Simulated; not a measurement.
# Quasiparticle gap of Diamond (Fd-3m, 2 atoms a cell)

Wanted: the fundamental gap of Diamond (Fd-3m, 2 atoms a cell) with a many-body correction, and what it costs.

Method: HSE06, then G0W0 on it, plane waves, PAW.

**Experimental background.**

- Gap 5.5 eV: band gap, experimental literature value; bulk crystal (quoted in “Fermi level pinning by defects can explain the large reported carbon 1s binding energy variations in diamond”, 2019, arxiv:1902.02958).

- Gap 5.47 eV: experimental band gap used as input; bulk crystal (quoted in “Enhanced Electron Emission Performance and Air‐Surface Stability in ScO‐Terminated Diamond for Thermionic Energy Converters”, 2024, pmc:11600692).

Most raw output is cut from this account.

In doubt: masses and optical values from hybrid runs of this build are listed as unsure (step 3), which bears on the screening that GW takes from such a start.

### Step 1. Set-up

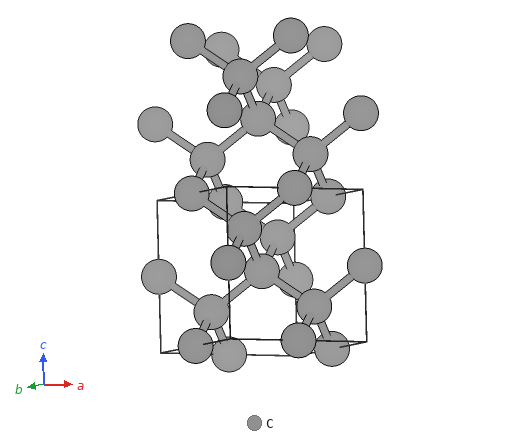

Start, viewed from a free direction; carbon grey. 1×1×2 cells are drawn. This picture shows the conventional cell, with its axes. Some periodic images of atoms are drawn too.

Structure file:

```cif
data_structure
_symmetry_space_group_name_H-M 'Fd-3m:1'
_symmetry_Int_Tables_number 227
_cell_length_a 3.5667
_cell_length_b 3.5667
_cell_length_c 3.5667
_cell_angle_alpha 90.000
_cell_angle_beta 90.000
_cell_angle_gamma 90.000
_cell_volume 45.37
loop_
_atom_site_label
_atom_site_type_symbol
_atom_site_symmetry_multiplicity
_atom_site_Wyckoff_symbol
_atom_site_fract_x
_atom_site_fract_y
_atom_site_fract_z
_atom_site_occupancy
C1 C 8 b 0.00000 0.00000 0.50000 1
```

The cell and positions come from the Crystallography Open Database and are kept as given unless a step says otherwise.

### Step 2. The starting point: HSE06

The screened hybrid is the usual rung above semilocal functionals: a quarter of exact exchange, cut off beyond a few ångström.

This step: DFT, HSE06, plane waves, PAW; PAW set soft_1.

input.yaml

```yaml
crystal:
  lattice:
    - [0.0, 1.78337, 1.78337]
    - [1.78337, 0.0, 1.78337]
    - [1.78337, 1.78337, 0.0]
  atoms:
    - { symbol: C, position: [0.0, 0.0, 0.0] }
    - { symbol: C, position: [0.25, 0.25, 0.25] }
kpoints:
  mp_grid: { grid: [8, 8, 8] }
  band_path:
    path:
      - [0.0, 0.0, 0.0]
      - [0.5, 0.0, 0.5]
      - [0.625, 0.25, 0.625]
      - [0.375, 0.375, 0.75]
      - [0.5, 0.5, 0.5]
      - [0.5, 0.25, 0.75]
      - [0.35, 0.0, 0.35]
    npoints: 1
hamiltonian:
  xc: hse06
  pseudopotentials: { kind: paw, paw: { folder: soft_1 } }
scf:
  occupations: { method: fixed }
  n_extra_bands: 4
output:
  eigenvalues: true
```

Started as:

```sh
$ dft run input.yaml --threads 4 --pin off --max-ram 138240MiB --backend cuda --events-out ev --progress --plain --runs-dir out --devices 1 --max-vram 26GiB
```

Elapsed: 25 s, on 1 × NVIDIA H100 80GB HBM3 (shared by 3 runs) with 4 threads of AMD EPYC 7R13 (Zen 3), shared host; peak memory 1 GiB.

Numbers from this step:

```yaml
gap: 5.289 eV
valence_top_at: Γ
conduction_bottom_at: k = (0.000, 0.375, 0.375)
least_direct_gap: 6.976 eV
exact_exchange_fraction: 0.25
```

The gap is indirect, with the least direct gap 1.69 eV higher.

### Step 3. One-shot GW

Now the one-shot GW correction: screening in the RPA, then the self-energy of the levels asked for. This step takes hard PAW files.

This step: G0W0 on HSE06, plane waves, PAW.

input.yaml

```yaml
crystal:
  lattice:
    - [0.0, 1.78337, 1.78337]
    - [1.78337, 0.0, 1.78337]
    - [1.78337, 1.78337, 0.0]
  atoms:
    - { symbol: C, position: [0.0, 0.0, 0.0] }
    - { symbol: C, position: [0.25, 0.25, 0.25] }
kpoints:
  mp_grid: { grid: [12, 12, 12] }
hamiltonian:
  xc: hse06
  pseudopotentials: { kind: paw, source: dft }
scf:
  occupations: { method: fixed }
gw:
  n_empty_bands: 101
  ecut_chi: 250
  qp_bands: [v2, c2]
  qp_kpoints: band_edges
  screening: { model: contour_deformation }
```

It took 2.5 min on 1 × NVIDIA H100 80GB HBM3 (shared by 3 runs) with 4 threads; peak memory 2.1 GiB; 3.8 min of CPU time.

This step gave:

```yaml
bands_summed: 105
rpa_eps_infinity_on_this_mesh_eigenvalues: 4.828, 4.828, 4.828
plane_waves_in_the_screening_matrix: 113
q_points_in_the_mesh: 1728
g0w0_gap_on_the_mesh: 5.982 eV
k_of_the_valence_top: 0, 0, 0
k_of_the_conduction_bottom: 0, 0.3333, 0.3333
starting_gap_on_the_mesh: 5.316 eV
z_at_the_valence_top: 0.8459
z_at_the_conduction_bottom: 0.8555
least_direct_g0w0_gap_on_the_computed_points: 7.838 eV
```

The gap on the mesh goes from 5.32 eV to 5.98 eV, a correction of +0.67 eV. Between the two edge states, bare exchange in place of the xc potential would open the gap by 6.77 eV, and correlation takes back 6.10 eV. The start differs from the 5.29 eV found before because this mesh misses an edge (the files differ too).

Limits: finite bands, cutoff and mesh. v1 is the top filled band, c1 the lowest empty one. The levels before and after the correction (eV, zero at the valence-band top of each column):

```
       conduction bottom  valence top
HSE06               5.32         0.00
 G0W0               5.98         0.00
```

```csv
,level,occupation,energy (eV)
HSE06,Γ v2-v1,2,0.000
HSE06,Γ c1-c2,0,6.978
HSE06,(0 0.333 0.333) v2-v1,2,-5.781
HSE06,(0 0.333 0.333) c1,0,5.316
HSE06,(0 0.333 0.333) c2,0,9.033
G0W0,Γ v2-v1,2,0.000
G0W0,Γ c1-c2,0,7.838
G0W0,(0 0.333 0.333) v2-v1,2,-5.744
G0W0,(0 0.333 0.333) c1,0,5.982
G0W0,(0 0.333 0.333) c2,0,9.626
```

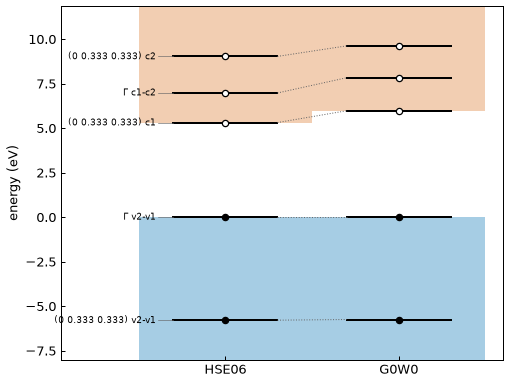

Levels before and after the correction. Shaded: valence and conduction bands. Filled marks are occupied levels, open marks empty ones.

The parts of the quasiparticle energy at the two band edges (eV; QP = start + Σx + Σc − Vxc):

```csv
run,edge,start,Σx,Σc,Vxc,Z,QP
G0W0,valence top,12.74,-20.13,1.35,-18.29,0.85,12.25
G0W0,conduction bottom,18.06,-9.59,-4.76,-14.52,0.86,18.23
```

For a hybrid start, Vxc holds its share of exact exchange.

The mesh misses an edge: the HSE06 gap is 5.32 eV on it and 5.29 eV over the chosen points and its own mesh together. Taking the shift of +0.67 eV as rigid gives 5.95 eV for the zone.

### Step 4. Summary of results

```json
{
  "HSE06 gap": "5.29 eV, indirect",
  "G0W0 gap on the mesh": "5.98 eV, from k = Γ to k = (0.000, 0.333, 0.333)",
  "G0W0 gap over the zone (rigid shift)": "5.95 eV",
  "GW settings": "12×12×12 mesh, 101 empty bands, screening to 250 eV, hard PAW files",
  "known limits": "not at the basis limit"
}
```

In words: The correction moves the gap on the mesh from 5.32 eV to 5.98 eV (+0.67 eV): the valence edge shifts by −0.50 eV and the conduction edge by +0.17 eV on the run's own scale. Z is 0.85 and 0.86 at the edges, as usual for well-defined quasiparticles. The GW step took 2.5 min, about 6.1 times the 25 s of the HSE06 step. Bands and cutoff are finite, so the gap is not at the basis limit. The miss can reach some tenths of an eV and take either sign; the mesh is an error of its own. Against experiment, by G0W0@HSE06: the gap of 5.95 eV lies +0.45 eV from the measured 5.5 eV (kind not stated, quoted 2019); the gap of 5.95 eV lies +0.48 eV from the measured 5.47 eV (kind not stated, quoted 2024). The calculation has static nuclei and no excitons; a measured gap holds zero-point and thermal motion, which mostly lowers it.

[Paths, hosts, dates, memory and timing lines, banners, echoed tables and standing remarks are left out of the program output.]

[Logs are printed without paths, hosts, clocks, repeated set-up lines and the standing remarks that a program may print on its own settings, such as how far it seeks lower states.]

[Runs of the session that timed out or met a known fault of the program may be left out.]

[Cells called generated may have been cut or substituted from an entry of the Crystallography Open Database or the Materials Project.]

[Hosts, paths, dates, database ids (printed as entryN), source tags and the programs' standing remarks are cut or masked in the printed files.]
